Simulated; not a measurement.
Run report: Sn$_{8}$BrO$_{16}$, geometry relaxation (part 3 of 4)

The same run, continued: Sn$_{8}$BrO$_{16}$ (slab, 25 atoms in the cell); DFT PBE, scalar-relativistic, plane waves, PAW, PAW set soft_1, spin-polarised; cutoff 420 eV, 2×2×1 k-mesh, Gaussian smearing of 0.05 eV, collinear spins. The structure derives from an entry of the Crystallography Open Database. The input holds or restrains some coordinates. It belongs to a series of runs on one base structure; here: end point A relaxed.

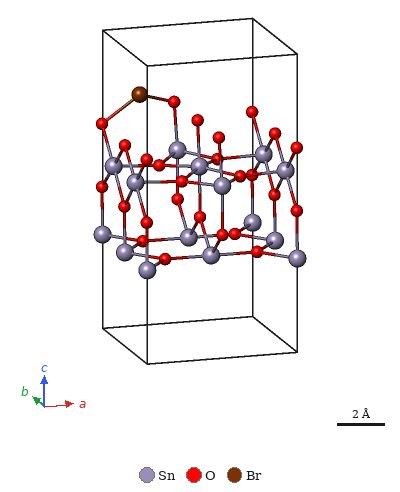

*The geometry at step 7 of the log (ball-and-stick view of the cell of the calculation, with the vacuum cut short, seen slightly off an axis).*

Trajectory as extended XYZ, continued:
```
25
Lattice="6.7005 0.0000 0.0000 0.0000 6.3730 0.0000 0.0000 0.0000 17.4040" Properties=species:S:1:pos:R:3:forces:R:3 step=2 energy=-60041.34861
Sn    0.0000    0.0000    1.0000   -0.0009   0.0480   2.0500
Sn    3.3503    1.5933    1.0000    0.0088   0.0124  -0.2206
O    -0.0030    0.0039    3.0506   -0.0569   0.0387  -0.2305
O     1.2966    1.5933    1.0000   -0.8278  -0.0799  -1.1662
O     3.3503    0.0000    2.2966    0.0323   0.0565  -0.5507
O     5.4040    1.5933    1.0000    0.8306  -0.0764  -1.1804
Sn    3.3516   -0.0023    4.3894   -0.0688  -0.1062   1.0498
Sn    0.0059    1.6203    4.3804    0.1359   0.7526   0.6558
O     3.3365   -0.0050    6.4363   -0.1731  -0.1056   0.2018
O     4.6623    1.5785    4.3320    0.1740  -0.2704  -0.3051
O     6.7061   -0.0357    5.7020    0.1790  -1.0166   1.1761
O     2.0486    1.5881    4.3307   -0.1066  -0.0691  -0.3153
Sn    0.0000    3.1865    1.0000    0.0068  -0.0410   1.5666
Sn    3.3503    4.7797    1.0000   -0.0278  -0.0079  -0.1923
O    -0.0014    3.1705    2.9979   -0.0330  -0.0507  -0.7737
O     1.2966    4.7797    1.0000   -0.8703   0.0755  -1.1427
O     3.3503    3.1865    2.2966    0.0503  -0.0807  -0.3575
O     5.4040    4.7797    1.0000    0.8568   0.0650  -1.1237
Sn    3.3535    3.1828    4.3942   -0.0534   0.0681   1.1468
Sn   -0.0139    4.7304    4.3374   -0.1022  -0.7614   0.0981
O     3.3270    3.2021    6.4386   -0.1491   0.0766   0.2123
O     4.6507    4.7817    4.3268    0.1505   0.0600  -0.3344
O     6.6859    3.1766    5.6578   -0.1302  -0.1699  -0.4228
O     2.0465    4.7798    4.2628   -0.1655   0.0327  -0.7649
Br    1.1541    5.3451    6.8880    0.3402   1.5493   0.9212
25
Lattice="6.7005 0.0000 0.0000 0.0000 6.3730 0.0000 0.0000 0.0000 17.4040" Properties=species:S:1:pos:R:3:forces:R:3 step=3 energy=-60041.88636
Sn    0.0000    0.0000    1.0000   -0.0057   0.0682   2.3214
Sn    3.3503    1.5933    1.0000    0.0143   0.0084   0.0766
O    -0.0104    0.0056    3.0538   -0.0186  -0.0129   0.0677
O     1.2966    1.5933    1.0000   -0.8281  -0.1044  -1.2678
O     3.3503    0.0000    2.2966    0.0291   0.0503  -0.4643
O     5.4040    1.5933    1.0000    0.8279  -0.1002  -1.2934
Sn    3.3448   -0.0129    4.4363   -0.0200  -0.0778   0.5516
Sn    0.0075    1.6264    4.4163    0.0116   0.0215   0.1243
O     3.3441   -0.0058    6.4737   -0.4324  -0.2215   0.2274
O     4.6651    1.5599    4.3170    0.0054  -0.0999  -0.1088
O     6.6838   -0.0809    5.7596    0.3370  -0.6976   0.9542
O     2.0445    1.5812    4.3148   -0.0282  -0.0866  -0.1601
Sn    0.0000    3.1865    1.0000    0.0046  -0.0604   1.3961
Sn    3.3503    4.7797    1.0000   -0.0296  -0.0020   0.0834
O    -0.0057    3.1564    2.9713   -0.0392  -0.0672  -0.0506
O     1.2966    4.7797    1.0000   -0.9013   0.0861  -1.2202
O     3.3503    3.1865    2.2966    0.0562  -0.1153  -0.2298
O     5.4040    4.7797    1.0000    0.8846   0.0769  -1.2018
Sn    3.3505    3.1804    4.4469    0.0022  -0.0159   0.6944
Sn   -0.0191    4.7026    4.3396    0.0839  -0.1334   0.0680
O     3.3129    3.2056    6.4821   -0.0385   0.0814   0.0689
O     4.6539    4.7794    4.3055   -0.0731  -0.0163  -0.2255
O     6.6789    3.1732    5.6494   -0.0069   0.1014   0.0221
O     2.0350    4.7757    4.2167   -0.0291   0.0217  -0.2398
Br    1.2144    5.4861    7.0082    0.1941   1.2969  -0.1914
25
Lattice="6.7005 0.0000 0.0000 0.0000 6.3730 0.0000 0.0000 0.0000 17.4040" Properties=species:S:1:pos:R:3:forces:R:3 step=4 energy=-60042.23782
Sn    0.0000    0.0000    1.0000   -0.0139   0.0710   2.4831
Sn    3.3503    1.5933    1.0000    0.0172   0.0071   0.2330
O    -0.0158    0.0123    3.0684    0.0024  -0.0372   0.2283
O     1.2966    1.5933    1.0000   -0.8171  -0.1035  -1.2775
O     3.3503    0.0000    2.2966    0.0212   0.0622  -0.2697
O     5.4040    1.5933    1.0000    0.8136  -0.1063  -1.3145
Sn    3.3373   -0.0187    4.4807    0.0813  -0.0413  -0.2858
Sn    0.0026    1.6423    4.4489   -0.1033  -0.3123  -0.3199
O     3.3160   -0.0129    6.5184   -0.8443  -0.3855   0.5548
O     4.6602    1.5512    4.3279   -0.1196  -0.0468   0.0797
O     6.6525   -0.0834    5.8091    0.1857  -0.3889   0.6945
O     2.0374    1.5757    4.3165    0.0844  -0.1108   0.0369
Sn    0.0000    3.1865    1.0000   -0.0011  -0.0582   1.3397
Sn    3.3503    4.7797    1.0000   -0.0229  -0.0012   0.2279
O    -0.0132    3.1588    2.9671   -0.0362  -0.0847   0.4321
O     1.2966    4.7797    1.0000   -0.8994   0.0917  -1.2240
O     3.3503    3.1865    2.2966    0.0448  -0.1384  -0.0233
O     5.4040    4.7797    1.0000    0.8808   0.0901  -1.2173
Sn    3.3445    3.1804    4.4972    0.0022  -0.0745   0.3417
Sn   -0.0221    4.6984    4.3603    0.0946   0.1832  -0.2551
O     3.3048    3.2357    6.5254    0.0082   0.0525  -0.1018
O     4.6507    4.7790    4.2951   -0.2104   0.0413  -0.0051
O     6.6885    3.1880    5.6710    0.0124   0.1155   0.1560
O     2.0278    4.7772    4.2041    0.0867   0.0735   0.0540
Br    1.3001    5.6639    7.0407    0.7323   1.1024  -0.5682
25
Lattice="6.7005 0.0000 0.0000 0.0000 6.3730 0.0000 0.0000 0.0000 17.4040" Properties=species:S:1:pos:R:3:forces:R:3 step=5 energy=-60042.67658
Sn    0.0000    0.0000    1.0000   -0.0184   0.0758   2.4013
Sn    3.3503    1.5933    1.0000    0.0198   0.0186   0.1755
O    -0.0181    0.0099    3.0794    0.0038  -0.0239   0.3195
O     1.2966    1.5933    1.0000   -0.8300  -0.1002  -1.2149
O     3.3503    0.0000    2.2966    0.0162   0.0583  -0.0339
O     5.4040    1.5933    1.0000    0.8248  -0.1120  -1.2602
Sn    3.3305   -0.0271    4.5024    0.2640   0.0196  -1.1871
Sn   -0.0040    1.6387    4.4625   -0.2131  -0.4807  -0.4683
O     3.2324   -0.0470    6.5566   -1.0325  -0.3216   0.7406
O     4.6520    1.5401    4.3417   -0.2319  -0.0513   0.2641
O     6.6498   -0.0892    5.8512   -0.4200   0.0750  -0.1951
O     2.0330    1.5648    4.3213    0.1659  -0.0839   0.2576
Sn    0.0000    3.1865    1.0000   -0.0052  -0.0692   1.2904
Sn    3.3503    4.7797    1.0000   -0.0186  -0.0111   0.1830
O    -0.0197    3.1545    2.9746   -0.0308  -0.0670   0.6140
O     1.2966    4.7797    1.0000   -0.9060   0.0833  -1.1618
O     3.3503    3.1865    2.2966    0.0383  -0.1643   0.2364
O     5.4040    4.7797    1.0000    0.8839   0.0859  -1.1650
Sn    3.3396    3.1749    4.5272    0.0102  -0.1013  -0.2432
Sn   -0.0222    4.6983    4.3707    0.0542   0.3650  -0.3734
O     3.3015    3.2514    6.5448    0.0036  -0.0039  -0.0567
O     4.6448    4.7766    4.2931   -0.2620   0.0842   0.2594
O     6.6941    3.1927    5.6807    0.0319   0.0234   0.2803
O     2.0263    4.7759    4.2001    0.1425   0.0787   0.2719
Br    1.4210    5.8152    7.0172    1.5092   0.6218   0.0667
25
Lattice="6.7005 0.0000 0.0000 0.0000 6.3730 0.0000 0.0000 0.0000 17.4040" Properties=species:S:1:pos:R:3:forces:R:3 step=6 energy=-60042.73409
Sn    0.0000    0.0000    1.0000   -0.0228   0.0682   2.4536
Sn    3.3503    1.5933    1.0000    0.0155   0.0312   0.0959
O    -0.0208    0.0070    3.0920   -0.0042  -0.0087  -0.1129
O     1.2966    1.5933    1.0000   -0.8451  -0.0953  -1.1713
O     3.3503    0.0000    2.2966    0.0158   0.0543   0.0247
O     5.4040    1.5933    1.0000    0.8341  -0.1086  -1.2186
Sn    3.3301   -0.0310    4.4891    0.4214   0.0366  -1.4143
Sn   -0.0170    1.6266    4.4602   -0.1018  -0.4450   0.1248
O     3.1451   -0.0759    6.5917    2.8661   0.9638  -0.8976
O     4.6375    1.5341    4.3640   -0.2372   0.0006   0.2572
O     6.6215   -0.0795    5.8601   -0.0047   0.3095  -0.6588
O     2.0306    1.5546    4.3400    0.1758  -0.1252   0.2438
Sn    0.0000    3.1865    1.0000   -0.0132  -0.0725   1.5670
Sn    3.3503    4.7797    1.0000   -0.0106  -0.0228   0.1091
O    -0.0261    3.1526    2.9970   -0.0217  -0.0354   0.1246
O     1.2966    4.7797    1.0000   -0.9152   0.0724  -1.1164
O     3.3503    3.1865    2.2966    0.0272  -0.1752   0.3395
O     5.4040    4.7797    1.0000    0.8917   0.0790  -1.1344
Sn    3.3341    3.1696    4.5327   -0.0291  -0.0593  -0.2475
Sn   -0.0217    4.7098    4.3764   -0.0393   0.3505   0.2337
O     3.2995    3.2572    6.5467   -0.0645  -0.0028  -0.0417
O     4.6355    4.7765    4.3086   -0.1817   0.1044   0.2253
O     6.6998    3.1948    5.6886    0.0164  -0.0902   0.0866
O     2.0286    4.7790    4.2175    0.1459   0.0676   0.3016
Br    1.5761    5.9339    7.0170   -2.9174  -0.8971   1.8246
25
Lattice="6.7005 0.0000 0.0000 0.0000 6.3730 0.0000 0.0000 0.0000 17.4040" Properties=species:S:1:pos:R:3:forces:R:3 step=7 energy=-60043.01904
Sn    0.0000    0.0000    1.0000   -0.0228   0.0493   2.4608
Sn    3.3503    1.5933    1.0000    0.0119   0.0675  -0.0174
O    -0.0198    0.0139    3.0961   -0.0416   0.0014  -0.0324
O     1.2966    1.5933    1.0000   -0.8580  -0.0958  -1.1370
O     3.3503    0.0000    2.2966    0.0349   0.0810   0.0010
O     5.4040    1.5933    1.0000    0.8463  -0.1065  -1.1809
Sn    3.3454   -0.0059    4.4548    0.0455  -0.0973  -0.5508
Sn   -0.0166    1.6276    4.4669    0.0248   0.3028   0.1447
O     3.2132    0.0556    6.5750   -0.2834  -0.0065   0.1440
O     4.6361    1.5626    4.3924    0.0056  -0.0712   0.0445
O     6.6662   -0.0260    5.8824   -0.1666   0.0266  -0.4721
O     2.0349    1.5653    4.3679    0.0382  -0.0063  -0.0157
Sn    0.0000    3.1865    1.0000   -0.0190  -0.0421   2.0261
Sn    3.3503    4.7797    1.0000   -0.0081  -0.0643   0.0046
O    -0.0271    3.1747    3.0233    0.0076  -0.0354  -0.2803
O     1.2966    4.7797    1.0000   -0.9001   0.0985  -1.1079
O     3.3503    3.1865    2.2966    0.0174  -0.0983   0.3908
O     5.4040    4.7797    1.0000    0.8772   0.1041  -1.1328
Sn    3.3291    3.1858    4.5219   -0.0901  -0.0234   0.0240
Sn   -0.0159    4.7446    4.4129    0.0359  -0.3325   0.2600
O     3.2721    3.2725    6.5378   -0.0073   0.0198   0.0351
O     4.6362    4.7922    4.3486    0.0201   0.1190   0.1162
O     6.7055    3.2007    5.7083    0.0267   0.0270  -0.0753
O     2.0363    4.8043    4.2718   -0.0126   0.0643   0.0703
Br    1.5571    6.0487    7.1184    0.4182   0.0186   0.2800
25
Lattice="6.7005 0.0000 0.0000 0.0000 6.3730 0.0000 0.0000 0.0000 17.4040" Properties=species:S:1:pos:R:3:forces:R:3 step=8 energy=-60043.02662
Sn    0.0000    0.0000    1.0000   -0.0381   0.0201   2.9812
Sn    3.3503    1.5933    1.0000    0.0092   0.1027   0.0463
O    -0.0353    0.0041    3.0964    0.0284   0.0194  -0.6442
O     1.2966    1.5933    1.0000   -0.8378  -0.0769  -1.2148
O     3.3503    0.0000    2.2966    0.0448   0.0163  -0.3311
O     5.4040    1.5933    1.0000    0.8215  -0.0673  -1.2611
Sn    3.3594   -0.0009    4.4034    0.0012   0.1081   0.3691
Sn   -0.0101    1.6653    4.4529    0.0241  -1.1531   0.3892
O     3.2619    0.1299    6.5767    0.1736   0.0614  -0.3221
O     4.6395    1.5717    4.3895   -0.0472   0.2555  -0.0930
O     6.6437   -0.0008    5.7779    0.2341   0.0153   0.0573
O     2.0456    1.5644    4.3449    0.0388   0.2528  -0.0841
Sn    0.0000    3.1865    1.0000   -0.0194  -0.0193   1.8489
Sn    3.3503    4.7797    1.0000   -0.0003  -0.1023   0.0417
O    -0.0192    3.1803    2.9994   -0.0047   0.0502   0.0435
O     1.2966    4.7797    1.0000   -0.8556   0.0778  -1.2008
O     3.3503    3.1865    2.2966    0.0210   0.0062   0.2059
O     5.4040    4.7797    1.0000    0.8317   0.0618  -1.2407
Sn    3.3255    3.1931    4.5434   -0.0310  -0.0599   0.2168
Sn   -0.0072    4.7138    4.4357    0.0202   1.1757   0.3719
O     3.2874    3.2889    6.5591   -0.0124   0.0195   0.0251
O     4.6435    4.8065    4.3922   -0.0720  -0.3106  -0.0930
O     6.7365    3.1979    5.7246   -0.0001  -0.0537  -0.0706
O     2.0395    4.8272    4.3240    0.1328  -0.2724  -0.1697
Br    1.6717    6.1814    7.2146   -0.4625  -0.1276   0.1289
25
Lattice="6.7005 0.0000 0.0000 0.0000 6.3730 0.0000 0.0000 0.0000 17.4040" Properties=species:S:1:pos:R:3:forces:R:3 step=9 energy=-60043.12763
Sn    0.0000    0.0000    1.0000   -0.0321   0.0158   2.8205
Sn    3.3503    1.5933    1.0000    0.0045   0.1033   0.1822
O    -0.0372    0.0036    3.0627    0.0396   0.0157  -0.1819
O     1.2966    1.5933    1.0000   -0.8189  -0.0801  -1.2921
O     3.3503    0.0000    2.2966    0.0654   0.0281  -0.3693
O     5.4040    1.5933    1.0000    0.8025  -0.0720  -1.3332
Sn    3.3601    0.0013    4.4047   -0.0890  -0.1099   0.3598
Sn   -0.0028    1.6295    4.4666    0.0840  -0.2053   0.0866
O     3.1540    0.1679    6.5595    0.1648   0.0750  -0.0316
O     4.6402    1.5789    4.3959   -0.0306   0.0848   0.0178
O     6.6694   -0.0052    5.7659   -0.0440   0.0069   0.0019
O     2.0552    1.5795    4.3344   -0.0302   0.0089  -0.1642
Sn    0.0000    3.1865    1.0000   -0.0204  -0.0132   2.3418
Sn    3.3503    4.7797    1.0000   -0.0012  -0.1011   0.1932
O    -0.0193    3.1825    3.0114   -0.0170   0.0039  -0.1463
O     1.2966    4.7797    1.0000   -0.8362   0.0866  -1.2800
O     3.3503    3.1865    2.2966    0.0500  -0.0172  -0.0014
O     5.4040    4.7797    1.0000    0.8100   0.0660  -1.3206
Sn    3.3294    3.1878    4.5729   -0.0040   0.0867   0.1353
Sn    0.0042    4.7432    4.4535   -0.0866   0.2403   0.0240
O     3.2526    3.3136    6.5874    0.0014  -0.0041   0.0381
O     4.6449    4.7944    4.4068   -0.0246  -0.0592  -0.1091
O     6.7440    3.1906    5.7055    0.0103  -0.0039   0.1166
O     2.0559    4.8082    4.3003   -0.0205  -0.0567  -0.1220
Br    1.6655    5.9918    7.2782    0.0240  -0.0995   0.0320
25
Lattice="6.7005 0.0000 0.0000 0.0000 6.3730 0.0000 0.0000 0.0000 17.4040" Properties=species:S:1:pos:R:3:forces:R:3 step=11 energy=-60043.22538
Sn    0.0000    0.0000    1.0000   -0.0443   0.0111   2.7795
Sn    3.3503    1.5933    1.0000   -0.0004   0.0230   0.5092
O    -0.0470    0.0055    3.0198    0.0324   0.0044   0.2210
O     1.2966    1.5933    1.0000   -0.7564  -0.0540  -1.4518
O     3.3503    0.0000    2.2966    0.0850   0.0406  -0.4844
O     5.4040    1.5933    1.0000    0.7275  -0.0452  -1.5073
Sn    3.3479    0.0019    4.4200   -0.0761  -0.0439   0.2270
Sn    0.0000    1.6055    4.4881    0.0253   0.1987  -0.1080
O     3.1460    0.2480    6.5609   -0.4096  -0.3819   0.3801
O     4.6283    1.5938    4.4267   -0.0738   0.0123   0.0620
O     6.6785   -0.0124    5.7287   -0.0377   0.0391   0.1974
O     2.0567    1.5930    4.2757   -0.0145  -0.0557  -0.0642
Sn    0.0000    3.1865    1.0000   -0.0369  -0.0064   2.7272
Sn    3.3503    4.7797    1.0000    0.0149  -0.0229   0.5110
O    -0.0356    3.1836    3.0048   -0.0001  -0.0048   0.0152
O     1.2966    4.7797    1.0000   -0.7736   0.0619  -1.4271
O     3.3503    3.1865    2.2966    0.0568  -0.0151  -0.4207
O     5.4040    4.7797    1.0000    0.7502   0.0482  -1.4944
Sn    3.3143    3.1901    4.6200    0.0267   0.0930  -0.0271
Sn   -0.0083    4.7660    4.4736   -0.1151  -0.2405  -0.2406
O     3.2120    3.3546    6.6347   -0.1244   0.0108   0.1253
O     4.6263    4.7856    4.3934   -0.0250   0.0278  -0.0880
O     6.7465    3.1894    5.7015    0.0119   0.0209   0.1081
O     2.0513    4.7960    4.2740    0.0110   0.0489  -0.0136
Br    1.8724    5.6958    7.3930    0.7459   0.2300  -0.5364
25
Lattice="6.7005 0.0000 0.0000 0.0000 6.3730 0.0000 0.0000 0.0000 17.4040" Properties=species:S:1:pos:R:3:forces:R:3 step=12 energy=-60043.27455
Sn    0.0000    0.0000    1.0000   -0.0435   0.0245   2.8381
Sn    3.3503    1.5933    1.0000   -0.0027  -0.0049   0.6194
O    -0.0429    0.0089    3.0233   -0.0226  -0.0064   0.2005
O     1.2966    1.5933    1.0000   -0.7478  -0.0514  -1.4789
O     3.3503    0.0000    2.2966    0.0850   0.0740  -0.4522
O     5.4040    1.5933    1.0000    0.7153  -0.0515  -1.5362
Sn    3.3398   -0.0010    4.4466   -0.0507  -0.0246  -0.1718
Sn   -0.0057    1.6035    4.5012   -0.0390   0.0156  -0.0759
O     3.2119    0.1880    6.5675   -0.7300  -0.5934   0.3730
O     4.6185    1.5948    4.4365   -0.0337   0.0181   0.0777
O     6.6710   -0.0327    5.7484   -0.0512   0.1581  -0.0553
O     2.0465    1.5890    4.2684    0.0323  -0.0555   0.0300
Sn    0.0000    3.1865    1.0000   -0.0366  -0.0202   2.7135
Sn    3.3503    4.7797    1.0000    0.0129   0.0053   0.6267
O    -0.0410    3.1754    3.0020   -0.0013   0.0025   0.0751
O     1.2966    4.7797    1.0000   -0.7839   0.0568  -1.4374
O     3.3503    3.1865    2.2966    0.0448  -0.0588  -0.4917
O     5.4040    4.7797    1.0000    0.7572   0.0484  -1.5026
Sn    3.2996    3.1889    4.6265    0.0346   0.1257  -0.0481
Sn   -0.0255    4.7596    4.4610   -0.0225  -0.1201  -0.2395
O     3.1466    3.3485    6.6457   -0.1359   0.0466   0.0495
O     4.6125    4.7787    4.3597   -0.0109  -0.0115   0.0200
O     6.7327    3.1941    5.7034    0.0136  -0.0119   0.1095
O     2.0400    4.7920    4.2522    0.0110   0.0963  -0.0078
Br    1.9175    5.5384    7.2874    1.0063   0.3387  -0.2315
```

Run time: the PBE relaxation behind this (25 atoms in its input) took 7.5 min of wall time on 4 threads of Arm Neoverse V1, with a peak memory of 2.1 GiB. Launch command: `dft run input.yaml --threads 4 --pin off --max-ram 10240MiB --backend cpu --events-out ev --progress --plain --runs-dir out`. The host was shared with other jobs. The program was a development build.
